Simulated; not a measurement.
# I on the P site in GaP: how the atoms around it move

I on the P site in GaP, a crystal with space group F4̄3m: charge state +2, in a supercell of 54 atoms. The atoms were relaxed with r²SCAN.

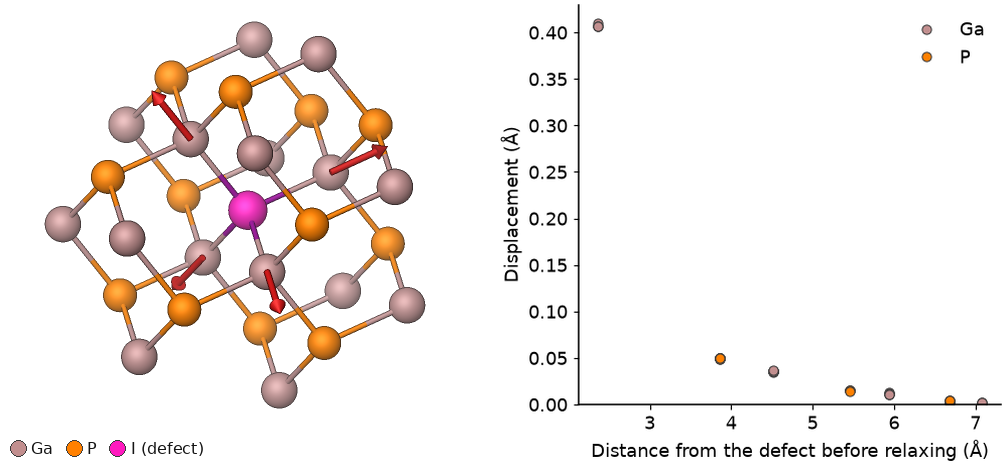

Left: the surroundings of the defect before relaxing, with arrows 4 times as long as the displacements. Right: how far each other atom moves.

The nearest neighbours of the I atom are four Ga. Their distance from it grows from 2.36 to 2.77 Å on average. The largest displacement of another atom is 0.41 Å; beyond 5.8 Å, half the shortest distance between a defect and its periodic image, no atom moves by more than 0.02 Å.

Run time: 7.2 min on 4 threads of Intel Xeon Platinum 8259CL at 2.50GHz (Skylake/Cascade Lake), shared host (relaxation of atoms, r2SCAN, Ga27P26I, 54 atoms, charge +2, k-mesh 2×2×2, cutoff 500 eV).
